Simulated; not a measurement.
# C2HOSi: geometry relaxation (part 1 of 2)

The run: geometry relaxation of C2HOSi, multiplicity 2. Method and program: UKS PBE0-D4/def2-TZVP.

Figures and captions count atoms from 1; the log counts them from 0 in places.

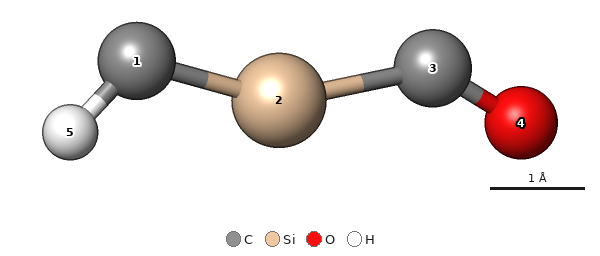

**Figure 1.** The input geometry (ball-and-stick view, seen at a tilt; atoms are numbered from 1 in the order of the input). Bond lengths as drawn: C–H 1.08 Å, C–O 1.18 Å and C–Si 1.71 to 1.82 Å.

## Input
```yaml
crystal:
  periodic: [false, false, false]
  atoms:
    - {symbol: C, position_ang: [-0.598600, 1.529600, -0.749230]}
    - {symbol: Si, position_ang: [-0.080710, 0.073880, -0.009940]}
    - {symbol: C, position_ang: [1.079180, -1.294860, 0.309140]}
    - {symbol: O, position_ang: [1.161260, -2.278030, 0.964080]}
    - {symbol: H, position_ang: [-1.561120, 1.969410, -0.514040]}
basis:
  gaussian: {orbitals: def2-TZVP}
magnetization: {spin_polarized: true, initial_magnetization: 1}
hamiltonian: {xc: pbe0, dispersion: d4}
relax: {f_tol: 0.005, max_steps: 200}
```

Machine: 2 threads of AMD EPYC, 31 GiB of memory available, shared host.

Launched with:
```bash
dft run in.yaml --threads 2 --pin off --events-out ev --progress --plain --max-ram 4352MiB
```

## Log
```
Functional definition: PBE0
  name "PBE0"
  cite "Adamo & Barone, J. Chem. Phys. 110, 6158 (1999) doi:10.1063/1.478522"
  cite "Perdew, Burke & Ernzerhof, Phys. Rev. Lett. 77, 3865 (1996) doi:10.1103/PhysRevLett.77.3865"
  parent pbe
  parameter a = 0.25
  parameter kappa = 0.804
  parameter beta = 0.06672455060314922
  exchange = (1 - a)*pbe_x(kappa = kappa, mu = beta*pi^2/3) + a*exact_x
  correlation = pbe_c(beta = beta)
823 factors; their error is unknown
mean field evaluation 1: about -11988.9510 eV, gradient 5.1e1 eV
mean field evaluation 2: about -11919.3735 eV, gradient 9.5e1 eV
mean field evaluation 4: about -11997.5450 eV, gradient 3.0e1 eV
mean field evaluation 8: about -12002.7124 eV, gradient 8.1e-1 eV
mean field evaluation 16: about -12002.7646 eV, gradient 1.2e-1 eV
mean field evaluation 32: about -12002.5283 eV, gradient 3.4e0 eV
mean field -12002.80817992 eV, -441.0950648165 hartree, gradient 2.6e-5 eV, S^2 0.993824; 6 other end points of the search recorded, 0 dependent functions left out
the calculation of the forces begins
reference -12002.80820503 eV, -441.0950657393 hartree; 18, 17 occupied and 118, 119 virtual orbitals, 823 factors
relax step   1: F+E_penalty+E_count = -12002.89100485 eV  Δ(F+E_penalty+E_count) = +0.000e0 eV  max|allowed force component| = 1.919e0 eV/Å  Δτ_max = 0.0000 Å  (148 SCF iters, accepted)
these checks for a lower state are left out or cut short: starts, cluster_reference, orbital_swaps, neighbouring_geometries, increment
823 factors; their error is unknown
mean field -12003.17794041 eV, -441.1086532637 hartree, gradient 2.7e-5 eV, S^2 0.977521; 0 other end points of the search recorded, 0 dependent functions left out
[... from here on the field's lines of each further geometry are left out, up to the last ...]
relax step   2: F+E_penalty+E_count = -12003.26125820 eV  Δ(F+E_penalty+E_count) = -3.703e-1 eV  max|allowed force component| = 1.525e0 eV/Å  Δτ_max = 0.1956 Å  (55 SCF iters, accepted)
relax step   3: F+E_penalty+E_count = -12003.55839723 eV  Δ(F+E_penalty+E_count) = -2.971e-1 eV  max|allowed force component| = 2.059e0 eV/Å  Δτ_max = 0.1964 Å  (62 SCF iters, accepted)
relax step   4: F+E_penalty+E_count = -12003.76448873 eV  Δ(F+E_penalty+E_count) = -2.061e-1 eV  max|allowed force component| = 1.747e0 eV/Å  Δτ_max = 0.1916 Å  (62 SCF iters, accepted)
relax step   5: F+E_penalty+E_count = -12003.94762040 eV  Δ(F+E_penalty+E_count) = -1.831e-1 eV  max|allowed force component| = 1.217e0 eV/Å  Δτ_max = 0.1955 Å  (58 SCF iters, accepted)
relax step   6: F+E_penalty+E_count = -12004.04537406 eV  Δ(F+E_penalty+E_count) = -9.775e-2 eV  max|allowed force component| = 2.171e0 eV/Å  Δτ_max = 0.1906 Å  (57 SCF iters, accepted)
relax step   7: F+E_penalty+E_count = -12003.96271326 eV  Δ(F+E_penalty+E_count) = +8.266e-2 eV  max|allowed force component| = 1.777e0 eV/Å  Δτ_max = 0.2000 Å  (55 SCF iters, rejected (line search))
relax step   8: F+E_penalty+E_count = -12004.17121940 eV  Δ(F+E_penalty+E_count) = -1.258e-1 eV  max|allowed force component| = 9.044e-1 eV/Å  Δτ_max = 0.0973 Å  (57 SCF iters, accepted)
relax step   9: F+E_penalty+E_count = -12004.22817636 eV  Δ(F+E_penalty+E_count) = -5.696e-2 eV  max|allowed force component| = 2.929e-1 eV/Å  Δτ_max = 0.0977 Å  (52 SCF iters, accepted)
relax step  10: F+E_penalty+E_count = -12004.28631089 eV  Δ(F+E_penalty+E_count) = -5.813e-2 eV  max|allowed force component| = 9.119e-1 eV/Å  Δτ_max = 0.1463 Å  (51 SCF iters, accepted)
relax step  11: F+E_penalty+E_count = -12004.35407265 eV  Δ(F+E_penalty+E_count) = -6.776e-2 eV  max|allowed force component| = 2.026e0 eV/Å  Δτ_max = 0.1964 Å  (52 SCF iters, accepted)
relax step  12: F+E_penalty+E_count = -12004.47467573 eV  Δ(F+E_penalty+E_count) = -1.206e-1 eV  max|allowed force component| = 1.301e0 eV/Å  Δτ_max = 0.1991 Å  (53 SCF iters, accepted)
relax step  13: F+E_penalty+E_count = -12004.67571218 eV  Δ(F+E_penalty+E_count) = -2.010e-1 eV  max|allowed force component| = 1.064e0 eV/Å  Δτ_max = 0.1950 Å  (51 SCF iters, accepted)
relax step  14: F+E_penalty+E_count = -12005.10368528 eV  Δ(F+E_penalty+E_count) = -4.280e-1 eV  max|allowed force component| = 2.412e0 eV/Å  Δτ_max = 0.1915 Å  (50 SCF iters, accepted)
relax step  15: F+E_penalty+E_count = -12005.71071975 eV  Δ(F+E_penalty+E_count) = -6.070e-1 eV  max|allowed force component| = 1.764e0 eV/Å  Δτ_max = 0.1937 Å  (46 SCF iters, accepted)
relax step  16: F+E_penalty+E_count = -12005.53645688 eV  Δ(F+E_penalty+E_count) = +1.743e-1 eV  max|allowed force component| = 4.918e0 eV/Å  Δτ_max = 0.1553 Å  (45 SCF iters, rejected (line search))
relax step  17: F+E_penalty+E_count = -12005.89295831 eV  Δ(F+E_penalty+E_count) = -1.822e-1 eV  max|allowed force component| = 8.214e-1 eV/Å  Δτ_max = 0.0761 Å  (46 SCF iters, accepted)
relax step  18: F+E_penalty+E_count = -12005.97942011 eV  Δ(F+E_penalty+E_count) = -8.646e-2 eV  max|allowed force component| = 6.753e-1 eV/Å  Δτ_max = 0.0848 Å  (45 SCF iters, accepted)
relax step  19: F+E_penalty+E_count = -12006.01939785 eV  Δ(F+E_penalty+E_count) = -3.998e-2 eV  max|allowed force component| = 1.250e0 eV/Å  Δτ_max = 0.0805 Å  (46 SCF iters, accepted)
relax step  20: F+E_penalty+E_count = -12006.03058814 eV  Δ(F+E_penalty+E_count) = -1.119e-2 eV  max|allowed force component| = 8.970e-1 eV/Å  Δτ_max = 0.0184 Å  (40 SCF iters, accepted)
relax step  21: F+E_penalty+E_count = -12006.04392320 eV  Δ(F+E_penalty+E_count) = -1.334e-2 eV  max|allowed force component| = 2.915e-1 eV/Å  Δτ_max = 0.0263 Å  (41 SCF iters, accepted)
relax step  22: F+E_penalty+E_count = -12006.06519347 eV  Δ(F+E_penalty+E_count) = -2.127e-2 eV  max|allowed force component| = 2.604e-1 eV/Å  Δτ_max = 0.0756 Å  (47 SCF iters, accepted)
relax step  23: F+E_penalty+E_count = -12006.10464053 eV  Δ(F+E_penalty+E_count) = -3.945e-2 eV  max|allowed force component| = 5.332e-1 eV/Å  Δτ_max = 0.1027 Å  (46 SCF iters, accepted)
relax step  24: F+E_penalty+E_count = -12006.11518840 eV  Δ(F+E_penalty+E_count) = -1.055e-2 eV  max|allowed force component| = 7.627e-1 eV/Å  Δτ_max = 0.0881 Å  (43 SCF iters, accepted)
relax step  25: F+E_penalty+E_count = -12006.13513739 eV  Δ(F+E_penalty+E_count) = -1.995e-2 eV  max|allowed force component| = 9.237e-1 eV/Å  Δτ_max = 0.0626 Å  (44 SCF iters, accepted)
relax step  26: F+E_penalty+E_count = -12006.14026703 eV  Δ(F+E_penalty+E_count) = -5.130e-3 eV  max|allowed force component| = 2.820e-1 eV/Å  Δτ_max = 0.0232 Å  (44 SCF iters, accepted)
relax step  27: F+E_penalty+E_count = -12006.13706208 eV  Δ(F+E_penalty+E_count) = +3.205e-3 eV  max|allowed force component| = 5.630e-1 eV/Å  Δτ_max = 0.0406 Å  (45 SCF iters, rejected (line search))
relax step  28: F+E_penalty+E_count = -12006.14267287 eV  Δ(F+E_penalty+E_count) = -2.406e-3 eV  max|allowed force component| = 1.127e-1 eV/Å  Δτ_max = 0.0203 Å  (45 SCF iters, accepted)
relax step  29: F+E_penalty+E_count = -12006.14425748 eV  Δ(F+E_penalty+E_count) = -1.585e-3 eV  max|allowed force component| = 2.843e-2 eV/Å  Δτ_max = 0.0158 Å  (44 SCF iters, accepted)
relax step  30: F+E_penalty+E_count = -12006.14427566 eV  Δ(F+E_penalty+E_count) = -1.818e-5 eV  max|allowed force component| = 3.362e-2 eV/Å  Δτ_max = 0.0029 Å  (46 SCF iters, accepted)
the calculation of the forces begins
reference -12006.04970280 eV, -441.2141885852 hartree; 18, 17 occupied and 118, 119 virtual orbitals, 823 factors
relax step  31: F+E_penalty+E_count = -12006.14429989 eV  Δ(F+E_penalty+E_count) = -2.423e-5 eV  max|allowed force component| = 7.986e-4 eV/Å  Δτ_max = 0.0014 Å  (36 SCF iters, accepted)
823 factors; their error is unknown
mean field evaluation 288: about -12005.9976 eV, gradient 8.2e-1 eV
```

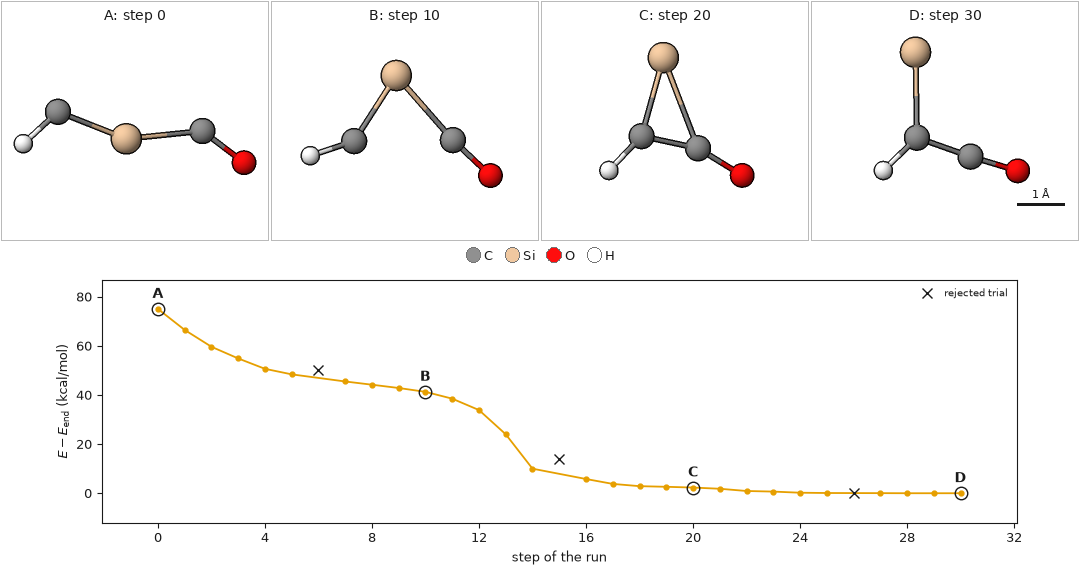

**Figure 2.** Frames of the relaxation (ball-and-stick view, seen at a tilt) above the curves, on which the letters mark them (the first geometry is step 0 here and step 1 in the log).

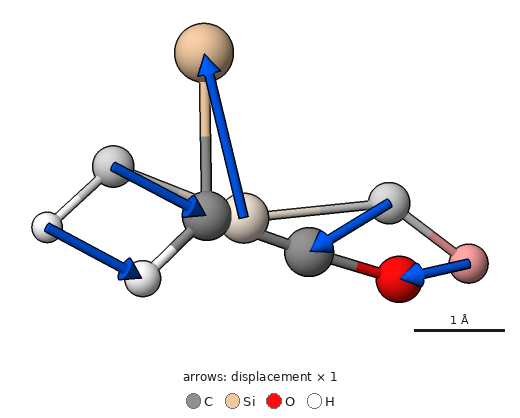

**Figure 3.** Start (faint) and end (solid) with the displacements as blue arrows, at true length (ball-and-stick view, seen at a tilt). The two geometries are laid on each other by the best rigid fit. The atom that moves furthest after the best rigid fit is Si2 (1.90 Å). Largest moves by element: Si 1.90 Å, H 1.30 Å, C 1.28 Å, O 0.89 Å. Distances before and after: C1–C3 3.451 → 1.324 Å, Si2–C3 1.822 → 2.549 Å, C1–Si2 1.713 → 1.829 Å, C3–O4 1.184 → 1.154 Å. New bonds form: C1–C3 (3.45 → 1.32 Å). Bonds break: Si2–C3 (1.82 → 2.55 Å). Among the angles that change: Si2–C1–H5 121.3° → 131.4°. After 30 geometry steps the energy has fallen by 75.0 kcal/mol. The largest force component goes from 1.9 to 0.0008 eV/Å. The line search rejected the trial steps at points 6, 15, 26 (counted from 0) and went back. (Atoms are counted from 1 in the order of the input.)

```
mean field -12006.04967847 eV, -441.2141876908 hartree, gradient 2.1e-5 eV, S^2 0.758753; 3 other end points of the search recorded, 0 dependent functions left out
the calculation of the forces begins
reference -12006.04970280 eV, -441.2141885852 hartree; 18, 17 occupied and 118, 119 virtual orbitals, 823 factors
Total energy: -12006.14432422 eV, -441.2176658583 hartree
Atom 0 at    -0.307666     0.453917    -0.148624 Å, force     0.000295     0.000768    -0.000665 eV/Å
Atom 1 at    -1.628592    -0.121794     0.977946 Å, force     0.000282    -0.000409     0.000125 eV/Å
Atom 2 at     0.674973    -0.430429    -0.069150 Å, force    -0.000516     0.000754    -0.000267 eV/Å
Atom 3 at     1.503694    -1.226328     0.032868 Å, force     0.000166    -0.000799     0.000474 eV/Å
Atom 4 at    -0.242400     1.324634    -0.793031 Å, force    -0.000227    -0.000314     0.000333 eV/Å
Dipole moment:    -0.021442     0.251244    -0.163863 e Å
```

## Trajectory as extended XYZ (Å, eV, eV/Å), 31 frames, from step=1 to step=31
```
5
Properties=species:S:1:pos:R:3:forces:R:3 step=1 energy=-12002.89100
C    -0.5986    1.5296   -0.7492    1.0509  -1.0234   0.1358
Si   -0.0807    0.0739   -0.0099   -1.7336   0.8745   0.3571
C     1.0792   -1.2949    0.3091    0.7220  -1.9193   0.9644
O     1.1613   -2.2780    0.9641    0.0445   1.8499  -1.3468
H    -1.5611    1.9694   -0.5140   -0.0838   0.2183  -0.1104
5
Properties=species:S:1:pos:R:3:forces:R:3 step=2 energy=-12003.26126
C    -0.5662    1.4809   -0.7316    0.2897  -0.5284   0.2119
Si   -0.2315    0.0304    0.1068   -1.3467   0.5793   0.3467
C     1.0523   -1.2757    0.3106    0.7536  -1.5248   0.6674
O     1.2517   -2.2654    0.9036   -0.0727   1.4557  -1.0000
H    -1.5064    2.0298   -0.5893    0.3761   0.0182  -0.2260
5
Properties=species:S:1:pos:R:3:forces:R:3 step=3 energy=-12003.55840
C    -0.5419    1.4210   -0.7029    0.1294  -0.2830   0.1331
Si   -0.3904   -0.0008    0.2179   -0.8343   0.1481   0.3624
C     1.0503   -1.2634    0.3048   -0.4777   2.0591  -1.1931
O     1.3089   -2.2189    0.8372    0.8812  -2.0285   0.9443
H    -1.4269    2.0621   -0.6570    0.3014   0.1042  -0.2467
5
Properties=species:S:1:pos:R:3:forces:R:3 step=4 energy=-12003.76449
C    -0.5275    1.3690   -0.6732   -0.3167  -0.2437   0.3523
Si   -0.5483   -0.0251    0.3236   -0.0278  -0.0067   0.0199
C     1.0332   -1.2306    0.2912    0.1830  -1.4374   0.9164
O     1.3905   -2.2136    0.7875   -0.3419   1.7468  -1.0465
H    -1.3479    2.1003   -0.7292    0.5033  -0.0591  -0.2421
5
Properties=species:S:1:pos:R:3:forces:R:3 step=5 energy=-12003.94762
C    -0.5153    1.2744   -0.6110   -0.7612   0.4298   0.1137
Si   -0.6985   -0.0709    0.4401    0.2750  -0.0838  -0.0952
C     0.9660   -1.1838    0.2952    0.0179  -0.9519   0.6713
O     1.4665   -2.1371    0.6909   -0.3447   1.2171  -0.6728
H    -1.2186    2.1175   -0.8153    0.8129  -0.6112  -0.0170
5
Properties=species:S:1:pos:R:3:forces:R:3 step=6 energy=-12004.04537
C    -0.4975    1.1531   -0.5483   -0.9097   1.1622  -0.2282
Si   -0.8375   -0.1294    0.5568    0.4463  -0.0300  -0.2293
C     0.8528   -1.1036    0.3049    0.8586  -2.1430   1.0010
O     1.5264   -2.0076    0.5674   -1.2266   2.1706  -0.8347
H    -1.0441    2.0875   -0.8808    0.8313  -1.1598   0.2913
```

Timing: the PBE0-D4/def2-TZVP relaxation behind this (5 atoms in its input) took 92 s of wall time on 2 threads of AMD EPYC 7R43. The machine was shared, so the time is rough. The program was a development build.
